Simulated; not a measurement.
Geometry relaxation, with input and output: Hf7Si8O32 (part 1 of 3)

The run: geometry relaxation of Hf7Si8O32 (defect cell, 47 atoms in the cell). Method and program: DFT PBE, scalar-relativistic, plane waves, PAW, spin-polarised.

The structure derives from an entry of the Crystallography Open Database. It belongs to a series of runs on one base structure; here: Hf vacancy (site a), charge +0, atoms relaxed at the host's cell, started again with a moment of 2 μB.

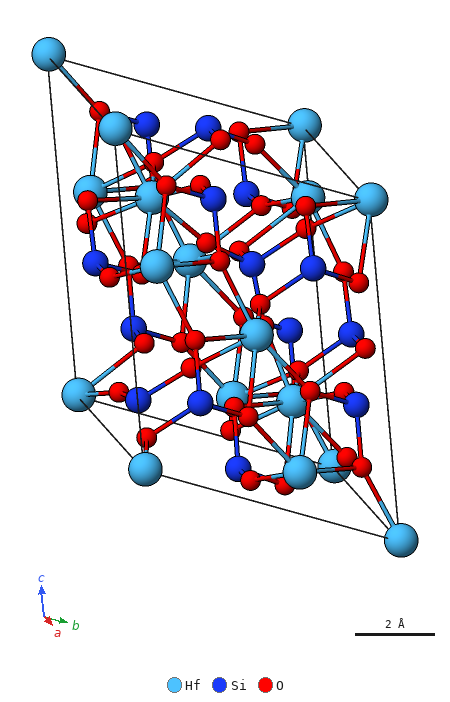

Fig. 1: The starting structure (ball-and-stick view of the cell of the calculation, seen slightly off an axis). An atom can appear more than once, as a periodic image.

**Input**
```yaml
crystal:
  lattice:
    - [0.0, 6.6454904175, -6.014447552]
    - [-6.6454904175, 0.0, 6.014447552]
    - [6.6454904175, 0.0, 6.014447552]
  atoms:
    - { symbol: Hf, position: [0.0, 0.125, 0.625] }
    - { symbol: Hf, position: [0.5, 0.875, 0.875] }
    - { symbol: Hf, position: [0.0, 0.625, 0.125] }
    - { symbol: Hf, position: [0.5, 0.2492287461, 0.7442232997] }
    - { symbol: Hf, position: [0.0050054464, 0.0057767003, 0.0057767003] }
    - { symbol: Hf, position: [0.5, 0.7442232997, 0.2492287461] }
    - { symbol: Hf, position: [-0.0050054464, 0.5007712539, 0.5007712539] }
    - { symbol: Si, position: [1.0, 0.875, 0.375] }
    - { symbol: Si, position: [0.5, 0.6270065201, 0.6270065201] }
    - { symbol: Si, position: [1.0, 0.375, 0.875] }
    - { symbol: Si, position: [0.5, 0.1229934799, 0.1229934799] }
    - { symbol: Si, position: [0.5, -8.4222e-05, 0.499517194] }
    - { symbol: Si, position: [-0.000398584, 0.750084222, 0.750084222] }
    - { symbol: Si, position: [0.5, 0.499517194, -8.4222e-05] }
    - { symbol: Si, position: [0.000398584, 0.250482806, 0.250482806] }
    - { symbol: O, position: [0.3140118229, 0.8205699178, 0.3139593259] }
    - { symbol: O, position: [0.8228499004, 0.5678708962, 0.5678708962], spin: 0.25 }
    - { symbol: O, position: [0.3140118229, 0.3139593259, 0.8205699178] }
    - { symbol: O, position: [0.8095977387, 0.0689348369, 0.0689348369] }
    - { symbol: O, position: [0.0028049376, 0.6941359699, 0.3781115554] }
    - { symbol: O, position: [0.5, 0.4522352734, 0.6532568635], spin: 0.25 }
    - { symbol: O, position: [-0.0028049376, 0.1913310323, 0.8753066177] }
    - { symbol: O, position: [0.5, 0.9390584299, 0.1252352865] }
    - { symbol: O, position: [0.1771500996, 0.2450209958, 0.2450209958], spin: 0.25 }
    - { symbol: O, position: [0.6859881771, 0.006558095, 0.499947503] }
    - { symbol: O, position: [0.1904022613, 0.7593370982, 0.7593370982] }
    - { symbol: O, position: [0.6859881771, 0.499947503, 0.006558095] }
    - { symbol: O, position: [-0.0028049376, 0.8753066177, 0.1913310323] }
    - { symbol: O, position: [0.5, 0.6532568635, 0.4522352734], spin: 0.25 }
    - { symbol: O, position: [1.0028049376, 0.3781115554, 0.6941359699] }
    - { symbol: O, position: [0.5, 0.1252352865, 0.9390584299] }
    - { symbol: O, position: [0.1839755855, 0.0558640301, 0.5586689677] }
    - { symbol: O, position: [0.6861768567, 0.8109415701, 0.8109415701] }
    - { symbol: O, position: [0.1839755855, 0.5586689677, 0.0558640301] }
    - { symbol: O, position: [0.7010215901, 0.2977647266, 0.2977647266], spin: 0.25 }
    - { symbol: O, position: [1.0066105919, 0.250052497, 0.4360406741] }
    - { symbol: O, position: [0.5, 0.9906629018, 0.6810651631] }
    - { symbol: O, position: [0.9933894081, 0.743441905, 0.9294300822] }
    - { symbol: O, position: [0.5, 0.5049790042, 0.1821291038], spin: 0.25 }
    - { symbol: O, position: [0.8160244145, 0.8746933823, 0.3718884446] }
    - { symbol: O, position: [0.3138231433, 0.6247647135, 0.6247647135] }
    - { symbol: O, position: [0.8160244145, 0.3718884446, 0.8746933823] }
    - { symbol: O, position: [0.2989784099, 0.0967431365, 0.0967431365], spin: 0.25 }
    - { symbol: O, position: [0.5, 0.1821291038, 0.5049790042], spin: 0.25 }
    - { symbol: O, position: [-0.0066105919, 0.9294300822, 0.743441905] }
    - { symbol: O, position: [0.5, 0.6810651631, 0.9906629018] }
    - { symbol: O, position: [0.0066105919, 0.4360406741, 0.250052497] }
  host:
    lattice:
      - [-3.3227452087, 3.3227452087, 3.007223776]
      - [3.3227452087, -3.3227452087, 3.007223776]
      - [3.3227452087, 3.3227452087, -3.007223776]
    atoms:
      - { symbol: Hf, position: [0.75, 0.25, 0.5] }
      - { symbol: Hf, position: [0.0, 0.0, 0.0] }
      - { symbol: Si, position: [0.25, 0.75, 0.5] }
      - { symbol: Si, position: [0.5, 0.5, 0.0] }
      - { symbol: O, position: [0.1347369476, 0.3189317719, 0.8158051757] }
      - { symbol: O, position: [0.0689317719, 0.7531265962, 0.6841948243] }
      - { symbol: O, position: [0.5031265962, 0.3189317719, 0.1841948243] }
      - { symbol: O, position: [0.0689317719, 0.3847369476, 0.3158051757] }
      - { symbol: O, position: [0.6152630524, 0.9310682281, 0.6841948243] }
      - { symbol: O, position: [0.6810682281, 0.8652630524, 0.1841948243] }
      - { symbol: O, position: [0.2468734038, 0.9310682281, 0.3158051757] }
      - { symbol: O, position: [0.6810682281, 0.4968734038, 0.8158051757] }
basis:
  ecutwfc: 420
  xc_grid: 2
kpoints:
  mp_grid: { grid: [2, 2, 2], shift: [0.5, 0.5, 0.5] }
hamiltonian:
  xc: pbe
scf:
  occupations: { method: gaussian, width: 0.01 }
output:
  forces: true
  stress: false
  eigenvalues: true
  populations: true
  charged_corrections:
    defect_position: [0.5, 0.375, 0.375]
    epsilon: [[12.6905, 0.0, 0.0], [0.0, 12.6905, 0.0], [0.0, 0.0, 12.4803]]
  write_density: true
  write_potential: true
  elf: true
  volumetric_format: npy
magnetization:
  spin_polarized: true
relax:
  adjacent_minimum: "off"
  f_tol: 0.025
  max_steps: 45
```

Machine: 4 threads of AMD EPYC (Zen 5), 32 GiB of memory available, shared host.

Command:
```bash
dft run input.yaml --threads 4 --pin off --max-ram 10240MiB --backend cpu --events-out ev --progress --plain --runs-dir out
```

**What the program printed**
```
Engine: dft, x86_64-unknown-linux-gnu
Pseudopotentials: kind: paw
Pseudopotential: Hf, paw, valence charge 26, recommended cutoff 420 eV (normal), Hf.paw
Pseudopotential: Si, paw, valence charge 4, recommended cutoff 420 eV (normal), Si.paw
Pseudopotential: O, paw, valence charge 6, recommended cutoff 420 eV (normal), O.paw
Functional definition: PBE
  parameter kappa = 0.804
  parameter beta = 0.06672455060314922
  exchange = pbe_x(kappa = kappa, mu = beta*pi^2/3)
  correlation = pbe_c(beta = beta)
Crystal: 47 atoms, lattice volume = 531.227 Å³
Basis set: ecut = 420 eV, 10349 PW (Γ), exchange–correlation on 120×120×120 points (8 copies of the dense FFT grid, shifted against one another)
Bands: 251, of which v1, the nominal top of the filled ones, is band 203 counted from 1 (202 counted from 0)
Symmetry: 8 space group operations
Space group: I-42m (ITA 121), of the structure as read, at distance tolerance 8.1e-5 Å
Magnetic group: BNS 121.327 (UNI 987), of the structure as read, at distance tolerance 8.1e-5 Å
k-points: 3 of 8 (time reversal used)
Non-local potential: Hf, projectors of the file, l = 0: 3, l = 1: 2, l = 2: 2, l = 3: 3
Non-local potential: Si, projectors of the file, l = 0: 2, l = 1: 2, l = 2: 2
Non-local potential: O, projectors of the file, l = 0: 2, l = 1: 2, l = 2: 1
PAW form: soft (Blöchl's): semilocal exchange-correlation on the pseudo side does not see the compensation charge
PAW one-centre angular grid: Hf, 590 points (default); XC on 64 Gauss nodes
PAW one-centre angular grid: Si, 110 points (default); XC on 64 Gauss nodes
PAW one-centre angular grid: O, 110 points (default); XC on 64 Gauss nodes
Initial density: superposition of atomic densities (chi_scale 0.1, normalization cell, long waves kept (reshape's long-wave potential 0.43 eV rms))
Starting moments: Σ|m| = 2 μB on 8 of 47 sites
Initial wavefunctions: pseudopotential atomic-orbital guess
Functional: x = pbe(κ = 0.804, μ = 0.2195149727645171), c = pbe(β = 0.06672455060314922)
SCF iter   1: F=—  HF=-133384.633251 eV  |F-HF|=—  |Δ(HF+E_count)|=         —  Δρ=6.92e-2 (↑6.10e-2 ↓6.92e-2)  dr2=1.97e2  dr2_m=8.03e-1  M=4.000 μB ∫|m|=4.054 μB  β_m=0.30  ethr=3.10e-3  ⟨swp⟩=6.0  Hψ=5197  notcnv=0  defer=187
Mixer restart at iter 1: flushing history
preconditioner: auto → Resta (q_TF=auto, 2.609 Å⁻¹)  ε∞=4.9  [insulator: Δε(μ)=0.015 eV  Ē_g=15.284 eV  σ=0.010 eV  W_gap=0.66  n_scr=160 (ndim 8)  ℏωp=30.1 eV  f_vac=0.010  D(μ)=51.04/eV (n_scr^D=634)  ε∞_Penn≈4.9]
spin=Collinear: Resta preconditioning applied to the charge; magnetization (m = ρ↑ − ρ↓) channel mixes plain (no charge-response kernel on spin).
SCF iter   2: F=—  HF=-133346.682694 eV  |F-HF|=—  |Δ(HF+E_count)|=    3.80e1  Δρ=3.76e-2 (↑3.53e-2 ↓3.76e-2)  dr2=5.25e1  dr2_m=5.07e-1  M=4.000 μB ∫|m|=4.065 μB  β_m=0.43  ethr=3.10e-3  ⟨swp⟩=3.0  Hψ=4230  notcnv=0  defer=247
SCF iter   3: F=—  HF=-133343.346380 eV  |F-HF|=—  |Δ(HF+E_count)|=    3.34e0  Δρ=1.71e-2 (↑1.62e-2 ↓1.71e-2)  dr2=6.49e0  dr2_m=6.50e-2  M=4.000 μB ∫|m|=4.174 μB  β_m=0.50  ethr=3.10e-3  ⟨swp⟩=3.0  Hψ=3008  notcnv=0  defer=246
SCF iter   4: F=—  HF=-133346.810212 eV  |F-HF|=—  |Δ(HF+E_count)|=    3.46e0  Δρ=8.43e-3 (↑6.85e-3 ↓8.43e-3)  dr2=9.04e-1  dr2_m=6.52e-2  M=4.000 μB ∫|m|=4.280 μB  β_m=0.62  ethr=1.60e-3  ⟨swp⟩=3.0  Hψ=2795  notcnv=0  defer=246
SCF iter   5: F=—  HF=-133347.326734 eV  |F-HF|=—  |Δ(HF+E_count)|=   5.17e-1  Δρ=4.50e-3 (↑2.84e-3 ↓4.50e-3)  dr2=3.07e-1  dr2_m=1.95e-2  M=4.000 μB ∫|m|=4.336 μB  β_m=0.77  ethr=2.23e-4  ⟨swp⟩=2.3  Hψ=2920  notcnv=0  defer=246
SCF iter   6: F=—  HF=-133347.343960 eV  |F-HF|=—  |Δ(HF+E_count)|=   1.72e-2  Δρ=2.18e-3 (↑9.45e-4 ↓2.18e-3)  dr2=2.99e-2  dr2_m=4.57e-3  M=4.000 μB ∫|m|=4.378 μB  β_m=0.70  ethr=7.56e-5  ⟨swp⟩=3.5  Hψ=2872  notcnv=0  defer=246
SCF iter   7: F=—  HF=-133347.360274 eV  |F-HF|=—  |Δ(HF+E_count)|=         —  Δρ=1.16e-3 (↑4.12e-4 ↓1.16e-3)  dr2=8.45e-3  dr2_m=1.56e-3  M=4.000 μB ∫|m|=4.377 μB  β_m=0.70  ethr=7.37e-6  ⟨swp⟩=2.7  Hψ=2809  notcnv=0  defer=246
Mixer restart at iter 7: flushing history
SCF iter   8: F=—  HF=-133347.366574 eV  |F-HF|=—  |Δ(HF+E_count)|=   6.30e-3  Δρ=4.98e-4 (↑3.88e-4 ↓4.98e-4)  dr2=2.04e-3  dr2_m=4.26e-4  M=4.000 μB ∫|m|=4.375 μB  β_m=0.84  ethr=2.08e-6  ⟨swp⟩=2.3  Hψ=2590  notcnv=0  defer=246
SCF iter   9: F=—  HF=-133347.367275 eV  |F-HF|=—  |Δ(HF+E_count)|=   7.00e-4  Δρ=2.96e-4 (↑1.81e-4 ↓2.96e-4)  dr2=1.07e-3  dr2_m=4.87e-5  M=4.000 μB ∫|m|=4.375 μB  β_m=0.83  ethr=5.01e-7  ⟨swp⟩=2.0  Hψ=2625  notcnv=0  defer=246
SCF iter  10: F=—  HF=-133347.367271 eV  |F-HF|=—  |Δ(HF+E_count)|=   3.38e-6  Δρ=1.03e-4 (↑7.27e-5 ↓1.03e-4)  dr2=9.95e-5  dr2_m=1.03e-5  M=4.000 μB ∫|m|=4.374 μB  β_m=0.78  ethr=2.63e-7  ⟨swp⟩=2.0  Hψ=2563  notcnv=0  defer=246
SCF iter  11: F=—  HF=-133347.367275 eV  |F-HF|=—  |Δ(HF+E_count)|=   4.33e-6  Δρ=4.89e-5 (↑2.32e-5 ↓4.89e-5)  dr2=2.36e-5  dr2_m=2.20e-6  M=4.000 μB ∫|m|=4.374 μB  β_m=0.88  ethr=2.45e-8  ⟨swp⟩=2.0  Hψ=2708  notcnv=0  defer=246
SCF iter  12: F=—  HF=-133347.367289 eV  |F-HF|=—  |Δ(HF+E_count)|=   1.30e-5  Δρ=1.50e-5 (↑1.37e-5 ↓1.50e-5)  dr2=4.81e-6  dr2_m=2.52e-8  M=4.000 μB ∫|m|=4.374 μB  β_m=0.81  ethr=5.81e-9  ⟨swp⟩=2.0  Hψ=2725  notcnv=0  defer=246
SCF iter  13: F=—  HF=-133347.367290 eV  |F-HF|=—  |Δ(HF+E_count)|=   1.82e-6  Δρ=2.91e-5 (↑1.10e-5 ↓2.91e-5)  dr2=8.44e-6  dr2_m=5.85e-7  M=4.000 μB ∫|m|=4.374 μB  β_m=0.69  ethr=1.19e-9  ⟨swp⟩=16.3  Hψ=14712  notcnv=0
SCF iter  14: F=-133347.367289 eV  HF=-133347.367289 eV  |F-HF|=3.82e-8  |Δ(HF+E_count)|=   9.62e-7  Δρ=2.89e-6 (↑1.52e-6 ↓2.89e-6)  dr2=8.60e-8  dr2_m=6.07e-9  M=4.000 μB ∫|m|=4.374 μB  ethr=1.19e-9  ⟨swp⟩=10.0  Hψ=10430  notcnv=0
SCF 1 converged in 14 iterations: F = -133347.367289 eV  dr2 = 8.60e-8
  greatest PAW one-centre occupation: 0.999 electrons in one spin orbital (limit 2), on the Hf atom at site 1 (counted from 0), in its partial waves of l = 0
relax step   1: F+E_penalty+E_count = -133347.36728933 eV  Δ(F+E_penalty+E_count) = +0.000e0 eV  max|allowed force component| = 2.169e-2 eV/Å  Δτ_max = 0.0000 Å  (14 SCF iters, dr2 threshold 1.56e-5 eV, accepted)
Initial density: handed on by an earlier stage of this run
Starting moments: Σ|m| = 2 μB on 8 of 47 sites; this step starts from the density that it was given
Initial wavefunctions: those handed on with the density
iter 1 solved again at ethr=1.17e-11 eV; its pass at ethr=3.10e-3 eV (dr2=4.77e-8 eV) is discarded
SCF iter   1: F=—  HF=-133347.367289 eV  |F-HF|=—  |Δ(HF+E_count)|=         —  Δρ=2.04e-6 (↑1.49e-6 ↓2.04e-6)  dr2=4.68e-8  dr2_m=2.86e-9  M=4.000 μB ∫|m|=4.374 μB  β_m=0.65  ethr=1.17e-11  ⟨swp⟩=1.0  Hψ=3516  notcnv=0
preconditioner: auto → Resta (q_TF=auto, 2.609 Å⁻¹)  ε∞=4.5  [insulator: Δε(μ)=0.088 eV  Ē_g=17.172 eV  σ=0.010 eV  W_gap=1.00  n_scr=160 (ndim 8)  ℏωp=31.9 eV  f_vac=0.064  D(μ)=0.00/eV (n_scr^D=0)  ε∞_Penn≈4.5]
spin=Collinear: Resta preconditioning applied to the charge; magnetization (m = ρ↑ − ρ↓) channel mixes plain (no charge-response kernel on spin).
SCF iter   2: F=-133347.367289 eV  HF=-133347.367289 eV  |F-HF|=1.92e-9  |Δ(HF+E_count)|=   1.76e-8  Δρ=1.13e-6 (↑8.62e-7 ↓1.13e-6)  dr2=1.80e-8  dr2_m=9.34e-10  M=4.000 μB ∫|m|=4.374 μB  ethr=1.15e-11  ⟨swp⟩=5.2  Hψ=8608  notcnv=0
SCF 2 converged in 2 iterations: F = -133347.367289 eV  dr2 = 1.80e-8
relax step   2: F+E_penalty+E_count = -133347.36728937 eV  Δ(F+E_penalty+E_count) = -4.284e-8 eV  max|allowed force component| = 2.167e-2 eV/Å  Δτ_max = 0.0000 Å  (2 SCF iters, accepted)
```

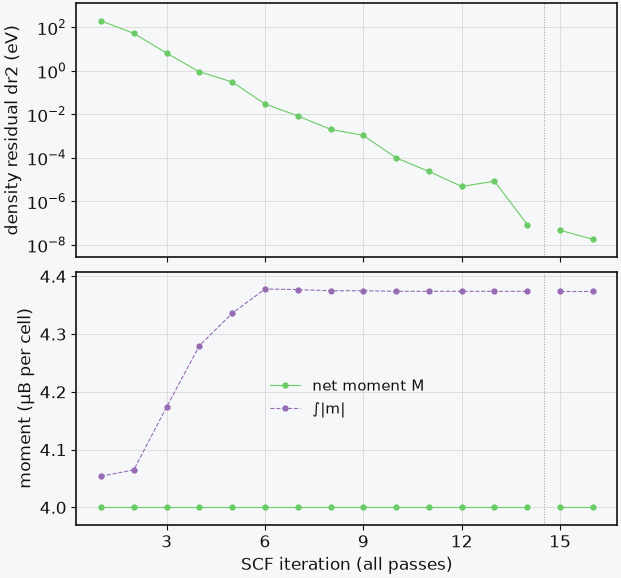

Fig. 2: Convergence of the self-consistent field: density residual dr2 and magnetic moment against the SCF iteration. The dotted lines part the SCF passes of the relaxation: geometry steps, rejected trials and re-solves on a re-selected basis. The passes take 14 and 2 iterations. The net moment stays at 4.0 μB per cell.

```
SCF converged after 2 iterations
Magnetization: 4.0000 μB (205.0000 up, 201.0000 down)
Absolute magnetization: 4.3814 μB (∫|ρ↑−ρ↓|, with the PAW one-centre terms)
Spin contamination: 0.0102 ħ² per cell (⟨S²⟩ above its minimum at these occupations)
Per-site moments (μB) at R_I (Å): [(-0.0022959774472733133, 0.8785754675795636), (-0.004245920322756497, 0.8706223254557542), (-0.0022959774472729594, 0.8785754675795636), (-0.005240457668159148, 0.8524507677354389), (-0.005240457668159381, 0.8524507677354387), (-0.0052404576681594605, 0.8524507677354389), (-0.005240457668159529, 0.8524507677354389), (-0.00039168256365198156, 0.6745872020990787), (-0.004369385023244646, 0.6628975902775385), (-0.0003916825636521542, 0.674587202099079), (-0.004369385023244623, 0.6628975902775384), (-0.0022283001030001586, 0.671981439139594), (-0.0022283001030000797, 0.6719814391395937), (-0.0022283001030000637, 0.671981439139594), (-0.0022283001030000324, 0.6719814391395941), (0.06408757168728264, 0.6762108848911514), (0.24104363973588847, 0.6719814391395937), (0.06408757168728259, 0.6762108848911514), (0.06092597750653232, 0.6754893864303186), (0.024662936526773448, 0.6745872020990787), (0.23197354838333759, 0.6628975902775385), (0.024662936526773326, 0.6745872020990791), (0.07880334135944188, 0.6809289477351369), (0.24104363973588852, 0.6719814391395941), (0.06408757168728282, 0.6762108848911518), (0.06092597750653227, 0.6754893864303191), (0.06408757168728266, 0.6762108848911518), (0.024662936526773177, 0.674587202099079), (0.2319735483833374, 0.6628975902775385), (0.024662936526773236, 0.6745872020990791), (0.07880334135944189, 0.6809289477351369), (0.024662936526773382, 0.6745872020990793), (0.07880334135944192, 0.6809289477351366), (0.024662936526773326, 0.6745872020990793), (0.23197354838333747, 0.6628975902775387), (0.06408757168728267, 0.6762108848911518), (0.0609259775065322, 0.675489386430319), (0.06408757168728278, 0.6762108848911517), (0.24104363973588844, 0.671981439139594), (0.0246629365267733, 0.674587202099079), (0.0788033413594418, 0.6809289477351365), (0.024662936526773146, 0.674587202099079), (0.23197354838333747, 0.6628975902775384), (0.24104363973588844, 0.671981439139594), (0.06408757168728274, 0.6762108848911516), (0.06092597750653225, 0.675489386430319), (0.06408757168728259, 0.6762108848911511)]
Free energy (F): -133347.367289 eV
Harris-Foulkes:  -133347.367289 eV  (|F-HF|=1.92e-9)
Internal energy: -133347.367289 eV  (E = F + TS)
E sigma→0 (E₀):  -133347.367289 eV
Fermi energy:    8.464385 eV
--- Per-component energies (eV) ---
  E_band       = -1283.873657
  E_kinetic    = 8936.589781
  E_local      = -61511.242450  (includes V_loc(G=0)·N_el)
  E_nonlocal   = -6968.292536
  E_hartree    = 27351.034577
  E_xc         = -4907.132866
  E_vxc        = -5256.532023  (∫ρ·V_xc dr)
  E_paw        = -57656.444078  (= ΣΔE_a)
  E_vpaw       = 8813.453644  (= ΣTr[D̂ρ^β])
  E_aug_tail   = 0.079385  (compensation charges beyond the density's cutoff)
  E_ewald      = -38591.959102
  E_smearing   = -0.000000  (= −TS)
  E_closure    = -0.000000  (closes the sum)
  Σ components = -133347.367289   (vs F -133347.367289, Δ=0.00e0)
```

Time and hardware: the PBE relaxation behind this (47 atoms in its input) took 36 s of wall time on 4 threads of AMD EPYC 9R45 (Zen 5). The machine was shared, so the time is rough. The program was a development build.
